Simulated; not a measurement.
# CrSi (triplet): wB97M-V, B2PLYP, RPA-PBE over vertical spin and charge gaps, def2-SVP

How well do these functionals follow the top wave-function level for CrSi (triplet) over vertical spin and charge gaps?

Computed with an electronic-structure code, Gaussian basis. Level: def2-SVP, all electrons in the functionals, frozen cores in the correlation of double hybrids and RPA.

Plan: wB97M-V, B2PLYP, RPA-PBE, at charge 0, triplet; charge 0, singlet; charge 0, quintet; charge 1, doublet; charge 1, quartet.

19 further runs of the same task are left out: 14 for a known fault of the program, 1 that didn't finish, 4 set aside as unsound or not needed.

## 1. What is computed

The geometry is a PBE0/def2-TZVP stationary point (not a proven minimum).

2 atoms, charge 0, spin multiplicity 3.

Atoms are counted from 1 here; the program's logs count them from 0.

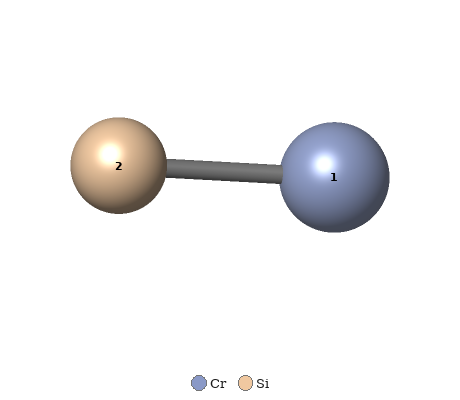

The structure; chromium light blue, silicon light orange; atoms are numbered from 1 in the order of the file.

Geometry (Å):

```
Cr    0.00000    0.00000    0.00000
Si    0.00000    0.00000    2.31800
```

No dispersion term is added; wB97M-V holds VV10 nonlocal correlation.

The geometry shown and the zero of energy belong to the point charge 0, triplet. The yardstick, UCCSD(T), and other wave-function levels (R restricted, U unrestricted, valence and pair active spaces) come from earlier runs.

## 2. wB97M-V, charge 0, triplet

in.yaml reads:

```yaml
crystal:
  periodic: [false, false, false]
  atoms:
    - {symbol: Cr, position_ang: [0.000000, 0.000000, 0.000000]}
    - {symbol: Si, position_ang: [0.000000, 0.000000, 2.318000]}
basis:
  gaussian: {orbitals: def2-SVP}
magnetization: {spin_polarized: true, initial_magnetization: 2}
hamiltonian: {xc: {name: wB97M-V}}
output: {orbitals: {seedname: orbitals}}
```

Run with:

```sh
$ dft run in.yaml --threads 1 --pin off --events-out ev --progress --plain --max-ram 2560MiB --backend cpu
```

The program printed, shortened:

```text
Functional definition: wB97M-V
  name "wB97M-V"
  cite "Mardirossian & Head-Gordon, J. Chem. Phys. 144, 214110 (2016) doi:10.1063/1.4952647"
  cite "Becke, J. Chem. Phys. 107, 8554 (1997) doi:10.1063/1.475007"
  cite "Vydrov & Van Voorhis, J. Chem. Phys. 133, 244103 (2010) doi:10.1063/1.3521275"
  # Of w^i u^j: cxij and so on, Table III.
[...]
  gx(w, u) = 1 - cx + cx01*u + cx10*w
  gss(w, u) = css00 + css04*u^4 + css10*w + css20*w^2 + css43*w^4*u^3
  gos(w, u) = cos00 + cos10*w + (cos20 + cos21*u)*w^2 + (cos60 + cos61*u)*w^6
[...]
      + integral(e_c_pw_mod_opposite_spin*gos(b97_w_opposite, b97_u_opposite)) + vv10(b, c)
521 factors; integrals over basis functions are off by at most 5.6e-4 eV
131 factors; integrals over basis functions are off by at most 1.2e-4 eV
[...]
mean field -36286.66572612 eV, -1333.5103694494 hartree, gradient 1.2e-5 eV, S^2 4.604984; 9 other end points of the search recorded, 0 dependent functions left out
reference -36286.66577054 eV, -1333.5103710820 hartree; 20, 18 occupied and 29, 31 virtual orbitals, 521 factors
Total energy: -36286.66577054 eV, -1333.5103710820 hartree
```

Run time: 48 s. Hardware: 1 thread of AMD EPYC 7R13, shared host; peak memory 0.29 GiB.

From the report: ⟨S²⟩ of the determinant 4.605 (pure triplet: 2.00). The determinant is far from a pure spin state, so its energy mixes those of several spin states (harmless only where they are near-degenerate, as at dissociation).

## 3. wB97M-V, charge 0, singlet

in.yaml reads:

```yaml
crystal:
  periodic: [false, false, false]
  atoms:
    - {symbol: Cr, position_ang: [0.000000, 0.000000, 0.000000]}
    - {symbol: Si, position_ang: [0.000000, 0.000000, 2.318000]}
basis:
  gaussian: {orbitals: def2-SVP}
magnetization: {spin_polarized: true, initial_magnetization: 0}
hamiltonian: {xc: {name: wB97M-V}}
output: {forces: true, orbitals: {seedname: orbitals}}
```

Same command.

The program printed, shortened:

```text
Functional definition: wB97M-V
  name "wB97M-V"
  cite "Mardirossian & Head-Gordon, J. Chem. Phys. 144, 214110 (2016) doi:10.1063/1.4952647"
  cite "Becke, J. Chem. Phys. 107, 8554 (1997) doi:10.1063/1.475007"
  cite "Vydrov & Van Voorhis, J. Chem. Phys. 133, 244103 (2010) doi:10.1063/1.3521275"
  # Of w^i u^j: cxij and so on, Table III.
[...]
  gx(w, u) = 1 - cx + cx01*u + cx10*w
  gss(w, u) = css00 + css04*u^4 + css10*w + css20*w^2 + css43*w^4*u^3
  gos(w, u) = cos00 + cos10*w + (cos20 + cos21*u)*w^2 + (cos60 + cos61*u)*w^6
[...]
      + integral(e_c_pw_mod_opposite_spin*gos(b97_w_opposite, b97_u_opposite)) + vv10(b, c)
521 factors; integrals over basis functions are off by at most 5.6e-4 eV
131 factors; integrals over basis functions are off by at most 1.2e-4 eV
[...]
mean field -36285.25660901 eV, -1333.4585853509 hartree, gradient 2.4e-9 eV, S^2 3.653192; 16 other end points of the search recorded, 0 dependent functions left out
[...]
reference -36285.25665008 eV, -1333.4585868601 hartree; 19, 19 occupied and 30, 30 virtual orbitals, 521 factors
Total energy: -36285.25665008 eV, -1333.4585868601 hartree
Atom 0 at     0.000000     0.000000     0.000000 Å, force     0.000000     0.000000     0.141690 eV/Å
Atom 1 at     0.000000     0.000000     2.318000 Å, force    -0.000000    -0.000000    -0.141690 eV/Å
Dipole moment:    -0.000000    -0.000000    -0.776434 e Å
```

Wall time 2.6 min (1 thread of AMD EPYC 7R13, shared host); peak memory 0.31 GiB.

From the report: ⟨S²⟩ of the determinant 3.653 (pure singlet: 0.00). The determinant is far from a pure spin state, so its energy mixes those of several spin states (harmless only where they are near-degenerate, as at dissociation).

From charge 0, triplet: +1.409 eV.

## 4. wB97M-V, charge 0, quintet

Edit in.yaml of step 3 so:

```diff
@@ -7,3 +7,3 @@
   gaussian: {orbitals: def2-SVP}
-magnetization: {spin_polarized: true, initial_magnetization: 0}
+magnetization: {spin_polarized: true, initial_magnetization: 4}
 hamiltonian: {xc: {name: wB97M-V}}
```

Same command.

The program printed, shortened:

```text
Functional definition: wB97M-V
  name "wB97M-V"
  cite "Mardirossian & Head-Gordon, J. Chem. Phys. 144, 214110 (2016) doi:10.1063/1.4952647"
  cite "Becke, J. Chem. Phys. 107, 8554 (1997) doi:10.1063/1.475007"
  cite "Vydrov & Van Voorhis, J. Chem. Phys. 133, 244103 (2010) doi:10.1063/1.3521275"
  # Of w^i u^j: cxij and so on, Table III.
[...]
  gx(w, u) = 1 - cx + cx01*u + cx10*w
  gss(w, u) = css00 + css04*u^4 + css10*w + css20*w^2 + css43*w^4*u^3
  gos(w, u) = cos00 + cos10*w + (cos20 + cos21*u)*w^2 + (cos60 + cos61*u)*w^6
[...]
      + integral(e_c_pw_mod_opposite_spin*gos(b97_w_opposite, b97_u_opposite)) + vv10(b, c)
521 factors; integrals over basis functions are off by at most 5.6e-4 eV
131 factors; integrals over basis functions are off by at most 1.2e-4 eV
[...]
mean field -36286.95941370 eV, -1333.5211622691 hartree, gradient 1.5e-5 eV, S^2 6.834062; 18 other end points of the search recorded, 0 dependent functions left out
[...]
reference -36286.95945652 eV, -1333.5211638427 hartree; 21, 17 occupied and 28, 32 virtual orbitals, 521 factors
Total energy: -36286.95945652 eV, -1333.5211638427 hartree
Atom 0 at     0.000000     0.000000     0.000000 Å, force     0.000000     0.000000    -0.733971 eV/Å
Atom 1 at     0.000000     0.000000     2.318000 Å, force    -0.000000    -0.000000     0.733971 eV/Å
Dipole moment:    -0.000000    -0.000000    -0.706408 e Å
```

It took 88 s on 1 thread of AMD EPYC 7R13, shared host; peak memory 0.3 GiB.

From the report: ⟨S²⟩ of the determinant 6.834 (pure quintet: 6.00). The determinant is far from a pure spin state, so its energy mixes those of several spin states (harmless only where they are near-degenerate, as at dissociation).

From charge 0, triplet: -0.294 eV.

## 5. wB97M-V, charge 1, doublet

Edit in.yaml of step 4 so:

```diff
@@ -7,3 +7,4 @@
   gaussian: {orbitals: def2-SVP}
-magnetization: {spin_polarized: true, initial_magnetization: 4}
+total_charge: 1
+magnetization: {spin_polarized: true, initial_magnetization: 1}
 hamiltonian: {xc: {name: wB97M-V}}
```

The command is unchanged.

The program printed, shortened:

```text
Functional definition: wB97M-V
  name "wB97M-V"
  cite "Mardirossian & Head-Gordon, J. Chem. Phys. 144, 214110 (2016) doi:10.1063/1.4952647"
  cite "Becke, J. Chem. Phys. 107, 8554 (1997) doi:10.1063/1.475007"
  cite "Vydrov & Van Voorhis, J. Chem. Phys. 133, 244103 (2010) doi:10.1063/1.3521275"
  # Of w^i u^j: cxij and so on, Table III.
[...]
  gx(w, u) = 1 - cx + cx01*u + cx10*w
  gss(w, u) = css00 + css04*u^4 + css10*w + css20*w^2 + css43*w^4*u^3
  gos(w, u) = cos00 + cos10*w + (cos20 + cos21*u)*w^2 + (cos60 + cos61*u)*w^6
[...]
      + integral(e_c_pw_mod_opposite_spin*gos(b97_w_opposite, b97_u_opposite)) + vv10(b, c)
521 factors; integrals over basis functions are off by at most 5.6e-4 eV
131 factors; integrals over basis functions are off by at most 1.2e-4 eV
[...]
mean field -36278.92462247 eV, -1333.2258891375 hartree, gradient 3.8e-9 eV, S^2 3.381115; 14 other end points of the search recorded, 0 dependent functions left out
[...]
reference -36278.92466973 eV, -1333.2258908740 hartree; 19, 18 occupied and 30, 31 virtual orbitals, 521 factors
Total energy: -36278.92466973 eV, -1333.2258908740 hartree
Atom 0 at     0.000000     0.000000     0.000000 Å, force     0.000000     0.000000     0.048561 eV/Å
Atom 1 at     0.000000     0.000000     2.318000 Å, force    -0.000000    -0.000000    -0.048561 eV/Å
Dipole moment:    -0.000000    -0.000000    -0.637215 e Å
```

It took 99 s on 1 thread of AMD EPYC 7R13, shared host; peak memory 0.29 GiB.

From the report: ⟨S²⟩ of the determinant 3.381 (pure doublet: 0.75). The determinant is far from a pure spin state, so its energy mixes those of several spin states (harmless only where they are near-degenerate, as at dissociation).

From charge 0, triplet: +7.741 eV.

## 6. wB97M-V, charge 1, quartet

Edit in.yaml of step 5 so:

```diff
@@ -8,4 +8,4 @@
 total_charge: 1
-magnetization: {spin_polarized: true, initial_magnetization: 1}
+magnetization: {spin_polarized: true, initial_magnetization: 3}
 hamiltonian: {xc: {name: wB97M-V}}
-output: {forces: true, orbitals: {seedname: orbitals}}
+output: {orbitals: {seedname: orbitals}}
```

Same command.

The program printed, shortened:

```text
Functional definition: wB97M-V
  name "wB97M-V"
  cite "Mardirossian & Head-Gordon, J. Chem. Phys. 144, 214110 (2016) doi:10.1063/1.4952647"
  cite "Becke, J. Chem. Phys. 107, 8554 (1997) doi:10.1063/1.475007"
  cite "Vydrov & Van Voorhis, J. Chem. Phys. 133, 244103 (2010) doi:10.1063/1.3521275"
  # Of w^i u^j: cxij and so on, Table III.
[...]
  gx(w, u) = 1 - cx + cx01*u + cx10*w
  gss(w, u) = css00 + css04*u^4 + css10*w + css20*w^2 + css43*w^4*u^3
  gos(w, u) = cos00 + cos10*w + (cos20 + cos21*u)*w^2 + (cos60 + cos61*u)*w^6
[...]
      + integral(e_c_pw_mod_opposite_spin*gos(b97_w_opposite, b97_u_opposite)) + vv10(b, c)
521 factors; integrals over basis functions are off by at most 5.6e-4 eV
131 factors; integrals over basis functions are off by at most 1.2e-4 eV
[...]
mean field -36280.24981995 eV, -1333.2745892464 hartree, gradient 3.8e-5 eV, S^2 5.372521; 15 other end points of the search recorded, 0 dependent functions left out
reference -36280.24987295 eV, -1333.2745911944 hartree; 20, 17 occupied and 29, 32 virtual orbitals, 521 factors
Total energy: -36280.24987295 eV, -1333.2745911944 hartree
```

Run time: 59 s. Hardware: 1 thread of AMD EPYC 7R13, shared host; peak memory 0.29 GiB.

From the report: ⟨S²⟩ of the determinant 5.373 (pure quartet: 3.75). The determinant is far from a pure spin state, so its energy mixes those of several spin states (harmless only where they are near-degenerate, as at dissociation).

From charge 0, triplet: +6.416 eV.

## 7. B2PLYP, charge 0, triplet

in.yaml reads:

```yaml
crystal:
  periodic: [false, false, false]
  atoms:
    - {symbol: Cr, position_ang: [0.000000, 0.000000, 0.000000]}
    - {symbol: Si, position_ang: [0.000000, 0.000000, 2.318000]}
basis:
  gaussian: {orbitals: def2-SVP}
magnetization: {spin_polarized: true, initial_magnetization: 2}
hamiltonian: {xc: {name: B2PLYP}}
correlation: {electrons: outside_noble_gas}
```

Launched as before.

The program printed, shortened:

```text
Functional definition: B2PLYP
  name "B2PLYP"
  cite "Grimme, J. Chem. Phys. 124, 034108 (2006) doi:10.1063/1.2148954"
  cite "Becke, Phys. Rev. A 38, 3098 (1988) doi:10.1103/PhysRevA.38.3098"
  cite "Lee, Yang & Parr, Phys. Rev. B 37, 785 (1988) doi:10.1103/PhysRevB.37.785"
[...]
521 factors; integrals over basis functions are off by at most 5.6e-4 eV
[...]
mean field -36276.63138649 eV, -1333.1416142697 hartree, gradient 5.1e-6 eV, S^2 4.743613; 13 other end points of the search recorded, 0 dependent functions left out
14 core orbitals not correlated: weight in the atoms' cores, before any rotation towards them, 1.000 or more for the frozen orbitals, at most 0.000 for the correlated occupied ones
reference -36276.63151303 eV, -1333.1416189197 hartree; 6, 4 occupied and 29, 31 virtual orbitals, 521 factors
second order -4.65408321 eV of doubles, -0.00000000 eV of singles
Total energy: -36277.88811549 eV, -1333.1877982086 hartree
```

Run time: 16 s. Hardware: 1 thread of AMD EPYC 7R13, shared host.

From the report: ⟨S²⟩ of the determinant 4.744 (pure triplet: 2.00). The determinant is far from a pure spin state, so its energy mixes those of several spin states (harmless only where they are near-degenerate, as at dissociation).

## 8. B2PLYP, charge 0, singlet

Edit in.yaml of step 7 so:

```diff
@@ -7,3 +7,3 @@
   gaussian: {orbitals: def2-SVP}
-magnetization: {spin_polarized: true, initial_magnetization: 2}
+magnetization: {spin_polarized: true, initial_magnetization: 0}
 hamiltonian: {xc: {name: B2PLYP}}
```

Same command.

The program printed, shortened:

```text
Functional definition: B2PLYP
  name "B2PLYP"
  cite "Grimme, J. Chem. Phys. 124, 034108 (2006) doi:10.1063/1.2148954"
  cite "Becke, Phys. Rev. A 38, 3098 (1988) doi:10.1103/PhysRevA.38.3098"
  cite "Lee, Yang & Parr, Phys. Rev. B 37, 785 (1988) doi:10.1103/PhysRevB.37.785"
[...]
521 factors; integrals over basis functions are off by at most 5.6e-4 eV
[...]
mean field -36275.13169136 eV, -1333.0865014902 hartree, gradient 2.2e-9 eV, S^2 3.792345; 28 other end points of the search recorded, 0 dependent functions left out
14 core orbitals not correlated: weight in the atoms' cores, before any rotation towards them, 0.999 or more for the frozen orbitals, at most 0.000 for the correlated occupied ones
reference -36275.13181260 eV, -1333.0865059455 hartree; 5, 5 occupied and 30, 30 virtual orbitals, 521 factors
second order -4.95412269 eV of doubles, -0.00000000 eV of singles
Total energy: -36276.46942572 eV, -1333.1356623212 hartree
```

Wall time 93 s (1 thread of AMD EPYC 7R13, shared host).

From the report: ⟨S²⟩ of the determinant 3.792 (pure singlet: 0.00). The determinant is far from a pure spin state, so its energy mixes those of several spin states (harmless only where they are near-degenerate, as at dissociation).

From charge 0, triplet: +1.419 eV.

[end of part 1 of 2]
